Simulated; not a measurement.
# H₃AuO₂: single points with varied inputs

Aim: run H₃AuO₂ under a spread of inputs, and see what each costs and gives.

Program: an electronic-structure code, Gaussian basis. Level of theory: the settings change from run to run. These are calculated values, not measurements.

## (1) The molecule

The structure was relaxed beforehand with PBE0-D4 in a triple-zeta def2 set. Au takes a core potential in def2 sets; no spin-orbit term is included.

SMILES `[OH][Au-][OH2+]`, 6 atoms, charge 0, spin multiplicity 1.

Atoms are counted from 1 here; the program's logs count them from 0.

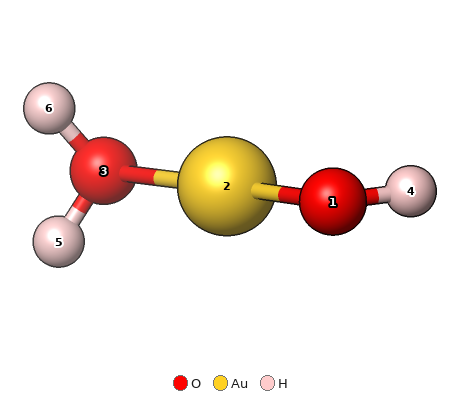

The geometry (oxygen red, gold amber, hydrogen pink); atoms are numbered from 1 in the order of the file.

As a file:

```xyz
6

O    -1.83162   -1.43734   -0.63936
Au   -0.33635   -0.32031   -0.12157
O     1.24513    0.98761    0.43719
H    -1.51558   -2.34579   -0.62783
H     1.43228    1.61785   -0.26687
H     1.00613    1.49797    1.21844
```

## (2) PBE0-DH/def2-TZVPP

This run has atoms shaken by 0.15 Å.

File in.yaml:

```yaml
crystal:
  periodic: [false, false, false]
  atoms:
    - {symbol: O, position_ang: [-1.659013, -1.598517, -0.560090]}
    - {symbol: Au, position_ang: [-0.463117, -0.447402, -0.098194]}
    - {symbol: O, position_ang: [1.262738, 1.023830, 0.216793]}
    - {symbol: H, position_ang: [-1.618894, -2.302143, -0.624411]}
    - {symbol: H, position_ang: [1.488549, 1.741534, -0.378943]}
    - {symbol: H, position_ang: [0.875914, 1.250605, 1.210430]}
basis:
  gaussian: {orbitals: def2-TZVPP}
hamiltonian: {xc: {name: PBE0-DH}}
output: {forces: true}
```

Started as:

```
> dft run in.yaml --threads 2 --pin off --events-out ev --progress --plain --max-ram 32768MiB --backend cpu
```

The program printed:

```text
Functional definition: PBE0-DH
  name "PBE0-DH"
  cite "Brémond & Adamo, J. Chem. Phys. 135, 024106 (2011) doi:10.1063/1.3604569"
  cite "Perdew, Burke & Ernzerhof, Phys. Rev. Lett. 77, 3865 (1996) doi:10.1103/PhysRevLett.77.3865"
  parameter a = 1/2
  parameter c = 1/8
  exchange = (1 - a)*pbe_x + a*exact_x
  correlation = (1 - c)*pbe_c + c*(mp2_os + mp2_ss)
1035 factors; integrals over basis functions are off by at most 1.0e-3 eV
mean field evaluation 1: about -7816.1270 eV, gradient 6.6e1 eV
mean field evaluation 2: about -7816.3252 eV, gradient 6.6e1 eV
mean field evaluation 4: about -7822.9349 eV, gradient 1.2e1 eV
mean field evaluation 8: about -7823.1984 eV, gradient 7.5e-1 eV
mean field evaluation 16: about -7823.1997 eV, gradient 1.4e-3 eV
mean field -7823.19970863 eV, -287.4972865370 hartree, gradient 5.0e-6 eV, S^2 0.000000; 0 other end points of the search recorded, 0 dependent functions left out
2 core orbitals not correlated: weight in the atoms' cores, before any rotation towards them, 1.000 or more for the frozen orbitals, at most 0.000 for the correlated occupied ones
reference -7823.19972997 eV, -287.4972873211 hartree; 17, 17 occupied and 141, 141 virtual orbitals, 1035 factors
second order -36.62205456 eV of doubles, -0.00000000 eV of singles
the calculation of the forces begins
Total energy: -7827.77748679 eV, -287.6655167814 hartree
Atom 0 at    -1.659013    -1.598517    -0.560090 Å, force    -8.277583    29.298520     1.063211 eV/Å
Atom 1 at    -0.463117    -0.447402    -0.098194 Å, force     6.572699     5.192431     1.323998 eV/Å
Atom 2 at     1.262738     1.023830     0.216793 Å, force    -2.282181    -0.855854     4.106519 eV/Å
Atom 3 at    -1.618894    -2.302143    -0.624411 Å, force     2.626910   -33.941935    -2.768804 eV/Å
Atom 4 at     1.488549     1.741534    -0.378943 Å, force    -0.615848     0.294954     0.739182 eV/Å
Atom 5 at     0.875914     1.250605     1.210430 Å, force     1.976003     0.011884    -4.464107 eV/Å
Dipole moment:     0.667921     0.745816     0.252668 e Å
```

Wall time 17 s (2 threads, shared host); peak memory 0.55 GiB.

Largest force 34.156 eV/Å, dipole 4.96 D.

## (3) BLYP/def2-SVP

This run has unrestricted orbitals, D3(BJ) dispersion.

File in.yaml:

```yaml
crystal:
  periodic: [false, false, false]
  atoms:
    - {symbol: O, position_ang: [-1.831618, -1.437337, -0.639356]}
    - {symbol: Au, position_ang: [-0.336352, -0.320305, -0.121571]}
    - {symbol: O, position_ang: [1.245134, 0.987606, 0.437186]}
    - {symbol: H, position_ang: [-1.515576, -2.345786, -0.627826]}
    - {symbol: H, position_ang: [1.432281, 1.617852, -0.266875]}
    - {symbol: H, position_ang: [1.006131, 1.497970, 1.218442]}
basis:
  gaussian: {orbitals: def2-SVP}
magnetization: {spin_polarized: true, initial_magnetization: 0}
hamiltonian: {xc: {name: BLYP}, dispersion: d3bj}
```

The command is unchanged.

The program printed:

```text
Functional definition: BLYP
  name "BLYP"
  cite "Becke, Phys. Rev. A 38, 3098 (1988) doi:10.1103/PhysRevA.38.3098"
  cite "Lee, Yang & Parr, Phys. Rev. B 37, 785 (1988) doi:10.1103/PhysRevB.37.785"
  parameter beta = 0.0042
  parameter a = 0.04918
  parameter b = 0.132
  parameter c = 0.2533
  parameter d = 0.349
  exchange = b88_x(beta = beta)
  correlation = lyp_c(a = a, b = b, c = c, d = d)
780 factors; their error is unknown
mean field evaluation 1: about -7821.3978 eV, gradient 5.3e1 eV
mean field evaluation 2: about -7677.7768 eV, gradient 1.5e2 eV
mean field evaluation 4: about -7831.4167 eV, gradient 1.1e1 eV
mean field evaluation 8: about -7831.8665 eV, gradient 1.4e-1 eV
mean field evaluation 16: about -7831.8499 eV, gradient 7.5e-5 eV
mean field -7831.84989236 eV, -287.8151749256 hartree, gradient 1.8e-5 eV, S^2 0.000000; 0 other end points of the search recorded, 0 dependent functions left out
reference -7831.85018831 eV, -287.8151858016 hartree; 19, 19 occupied and 56, 56 virtual orbitals, 780 factors
Total energy: -7832.03230461 eV, -287.8218784524 hartree
```

It took 2.3 s on 2 threads, shared host.

⟨S²⟩ 0.000.

## (4) PBE0/def2-TZVPD

Set apart from the defaults: D3(BJ) with three-body dispersion, the search for lower states set to full.

Edit in.yaml of step 3 so:

```diff
@@ -10,4 +10,5 @@
 basis:
-  gaussian: {orbitals: def2-SVP}
-magnetization: {spin_polarized: true, initial_magnetization: 0}
-hamiltonian: {xc: {name: BLYP}, dispersion: d3bj}
+  gaussian: {orbitals: def2-TZVPD}
+hamiltonian: {xc: {name: PBE0}, dispersion: d3bjatm}
+scf: {lower_state_search: full}
+output: {forces: true}
```

The command is unchanged.

The program printed:

```text
Functional definition: PBE0
  name "PBE0"
  cite "Adamo & Barone, J. Chem. Phys. 110, 6158 (1999) doi:10.1063/1.478522"
  cite "Perdew, Burke & Ernzerhof, Phys. Rev. Lett. 77, 3865 (1996) doi:10.1103/PhysRevLett.77.3865"
  parent pbe
  parameter a = 0.25
  parameter kappa = 0.804
  parameter beta = 0.06672455060314922
  exchange = (1 - a)*pbe_x(kappa = kappa, mu = beta*pi^2/3) + a*exact_x
  correlation = pbe_c(beta = beta)
932 factors; their error is unknown
mean field evaluation 1: about -7825.9504 eV, gradient 6.9e1 eV
mean field evaluation 2: about -7747.6074 eV, gradient 1.6e2 eV
mean field evaluation 4: about -7833.4839 eV, gradient 1.2e1 eV
mean field evaluation 8: about -7833.9011 eV, gradient 1.7e-1 eV
mean field evaluation 16: about -7833.9457 eV, gradient 6.3e-4 eV
mean field evaluation 32: about -7833.9012 eV, gradient 8.4e-2 eV
mean field -7833.94574127 eV, -287.8921959526 hartree, gradient 3.5e-5 eV, S^2 0.000000; 2 other end points of the search recorded, 0 dependent functions left out
the calculation of the forces begins
reference -7833.94578157 eV, -287.8921974333 hartree; 19, 19 occupied and 131, 131 virtual orbitals, 932 factors
Total energy: -7834.01623987 eV, -287.8947867283 hartree
Atom 0 at    -1.831618    -1.437337    -0.639356 Å, force     0.010297    -0.011355     0.001666 eV/Å
Atom 1 at    -0.336352    -0.320305    -0.121571 Å, force     0.019296     0.077950     0.011919 eV/Å
Atom 2 at     1.245134     0.987606     0.437186 Å, force     0.045378    -0.083665     0.006755 eV/Å
Atom 3 at    -1.515576    -2.345786    -0.627826 Å, force    -0.016430    -0.021904    -0.006318 eV/Å
Atom 4 at     1.432281     1.617852    -0.266875 Å, force    -0.027967     0.019985    -0.012630 eV/Å
Atom 5 at     1.006131     1.497970     1.218442 Å, force    -0.030575     0.018989    -0.001392 eV/Å
Dipole moment:     0.916158     0.821016     0.327153 e Å
```

Run time: 6.5 s. Hardware: 2 threads, shared host.

Largest force 0.095 eV/Å, dipole 6.11 D.

## (5) B2GP-PLYP/def2-mTZVPP

This run has charge +1, multiplicity 2, a point charge of 1.00 e beside it.

Edit in.yaml of step 4 so:

```diff
@@ -10,5 +10,6 @@
 basis:
-  gaussian: {orbitals: def2-TZVPD}
-hamiltonian: {xc: {name: PBE0}, dispersion: d3bjatm}
-scf: {lower_state_search: full}
+  gaussian: {orbitals: def2-mTZVPP, point_charges: [{charge: 1.00, position_ang: [5.588, 0.673, 0.931]}]}
+total_charge: 1
+magnetization: {spin_polarized: true, initial_magnetization: 1}
+hamiltonian: {xc: {name: B2GP-PLYP}}
 output: {forces: true}
```

The command is unchanged.

The program printed:

```text
Functional definition: B2GP-PLYP
  name "B2GP-PLYP"
  cite "Karton, Tarnopolsky, Lamère, Schatz & Martin, J. Phys. Chem. A 112, 12868 (2008) doi:10.1021/jp801805p"
  cite "Becke, Phys. Rev. A 38, 3098 (1988) doi:10.1103/PhysRevA.38.3098"
  cite "Lee, Yang & Parr, Phys. Rev. B 37, 785 (1988) doi:10.1103/PhysRevB.37.785"
  parameter a = 0.65
  parameter c = 0.36
  exchange = (1 - a)*b88_x + a*exact_x
  correlation = (1 - c)*lyp_c + c*(mp2_os + mp2_ss)
1010 factors; integrals over basis functions are off by at most 6.9e-4 eV
mean field evaluation 1: about -7797.9500 eV, gradient 5.0e1 eV
mean field evaluation 2: about -7797.9819 eV, gradient 5.0e1 eV
mean field evaluation 4: about -7805.5166 eV, gradient 1.1e1 eV
mean field evaluation 8: about -7806.0246 eV, gradient 7.9e-1 eV
mean field evaluation 16: about -7806.1092 eV, gradient 6.7e-2 eV
mean field evaluation 32: about -7806.2556 eV, gradient 5.5e0 eV
mean field -7806.86081314 eV, -286.8968432027 hartree, gradient 3.1e-6 eV, S^2 0.759318; 2 other end points of the search recorded, 0 dependent functions left out
2 core orbitals not correlated: weight in the atoms' cores, before any rotation towards them, 1.000 or more for the frozen orbitals, at most 0.000 for the correlated occupied ones
reference -7806.86090775 eV, -286.8968466796 hartree; 17, 16 occupied and 80, 81 virtual orbitals, 1010 factors
second order -18.50034786 eV of doubles, -0.00000000 eV of singles
the calculation of the forces begins
Total energy: -7813.52103298 eV, -287.1416017673 hartree
Atom 0 at    -1.831618    -1.437337    -0.639356 Å, force    -0.315921     0.483470    -0.051590 eV/Å
Atom 1 at    -0.336352    -0.320305    -0.121571 Å, force     0.250226     0.569084     0.141441 eV/Å
Atom 2 at     1.245134     0.987606     0.437186 Å, force    -0.014923    -0.477330    -0.102434 eV/Å
Atom 3 at    -1.515576    -2.345786    -0.627826 Å, force    -0.132826    -1.171313    -0.133499 eV/Å
Atom 4 at     1.432281     1.617852    -0.266875 Å, force    -0.049833     0.334103    -0.169845 eV/Å
Atom 5 at     1.006131     1.497970     1.218442 Å, force    -0.097394     0.296700     0.254259 eV/Å
Dipole moment:     0.157128     0.219685     0.077751 e Å
```

Run time: 22 s. Hardware: 2 threads, shared host; peak memory 0.37 GiB.

Largest force 1.186 eV/Å, ⟨S²⟩ 0.759.

## (6) r2SCANh/ANO-RCC-VTZP

Set apart from the defaults: unrestricted orbitals, high accuracy.

Edit in.yaml of step 5 so:

```diff
@@ -10,6 +10,6 @@
 basis:
-  gaussian: {orbitals: def2-mTZVPP, point_charges: [{charge: 1.00, position_ang: [5.588, 0.673, 0.931]}]}
-total_charge: 1
-magnetization: {spin_polarized: true, initial_magnetization: 1}
-hamiltonian: {xc: {name: B2GP-PLYP}}
+  gaussian: {orbitals: ANO-RCC-VTZP}
+magnetization: {spin_polarized: true, initial_magnetization: 0}
+hamiltonian: {xc: {name: r2SCANh}}
+accuracy: high
 output: {forces: true}
```

Launched as before.

The program printed:

```text
Functional definition: r2SCANh
  name "r2SCANh"
  cite "Bursch, Neugebauer, Ehlert & Grimme, J. Chem. Phys. 156, 134105 (2022) doi:10.1063/5.0086040"
  cite "Furness, Kaplan, Ning, Perdew & Sun, J. Phys. Chem. Lett. 11, 8208 (2020) doi:10.1021/acs.jpclett.0c02405"
  cite "Furness, Kaplan, Ning, Perdew & Sun, J. Phys. Chem. Lett. 11, 9248 (2020) doi:10.1021/acs.jpclett.0c03077"
  parent r2scan
  parameter a = 0.1
  parameter k0 = 0.174
  parameter k1 = 0.065
  parameter a1 = 4.9479
  exchange = (1 - a)*r2scan_x(k0 = k0, k1 = k1, a1 = a1) + a*exact_x
  correlation = r2scan_c
3381 factors; integrals over basis functions are off by at most 5.7e-9 eV
mean field evaluation 1: about -521634.5169 eV, gradient 5.2e1 eV
mean field evaluation 2: about -521543.2884 eV, gradient 1.3e2 eV
mean field evaluation 4: about -521643.1280 eV, gradient 9.0e0 eV
mean field evaluation 8: about -521643.5317 eV, gradient 4.8e-1 eV
mean field evaluation 16: about -521643.5964 eV, gradient 1.8e-4 eV
mean field -521643.59637428 eV, -19170.0485840256 hartree, gradient 6.4e-8 eV, S^2 0.000000; 0 other end points of the search recorded, 0 dependent functions left out
the calculation of the forces begins
reference -521643.59638231 eV, -19170.0485843209 hartree; 49, 49 occupied and 137, 137 virtual orbitals, 3381 factors
Total energy: -521643.59638231 eV, -19170.0485843209 hartree
Relativity: scalar
Atom 0 at    -1.831618    -1.437337    -0.639356 Å, force     0.190513     0.075915     0.060041 eV/Å
Atom 1 at    -0.336352    -0.320305    -0.121571 Å, force    -0.081721    -0.012681    -0.024435 eV/Å
Atom 2 at     1.245134     0.987606     0.437186 Å, force    -0.029601    -0.022310    -0.009756 eV/Å
Atom 3 at    -1.515576    -2.345786    -0.627826 Å, force     0.000447     0.069331     0.006256 eV/Å
Atom 4 at     1.432281     1.617852    -0.266875 Å, force    -0.069069    -0.063225     0.084821 eV/Å
Atom 5 at     1.006131     1.497970     1.218442 Å, force    -0.010570    -0.047031    -0.116927 eV/Å
Dipole moment:     0.897086     0.805404     0.320440 e Å
```

Wall time 6.5 min (2 threads, shared host); peak memory 1.9 GiB.

Largest force 0.214 eV/Å, dipole 5.99 D, ⟨S²⟩ 0.000.

[end of part 1 of 2]
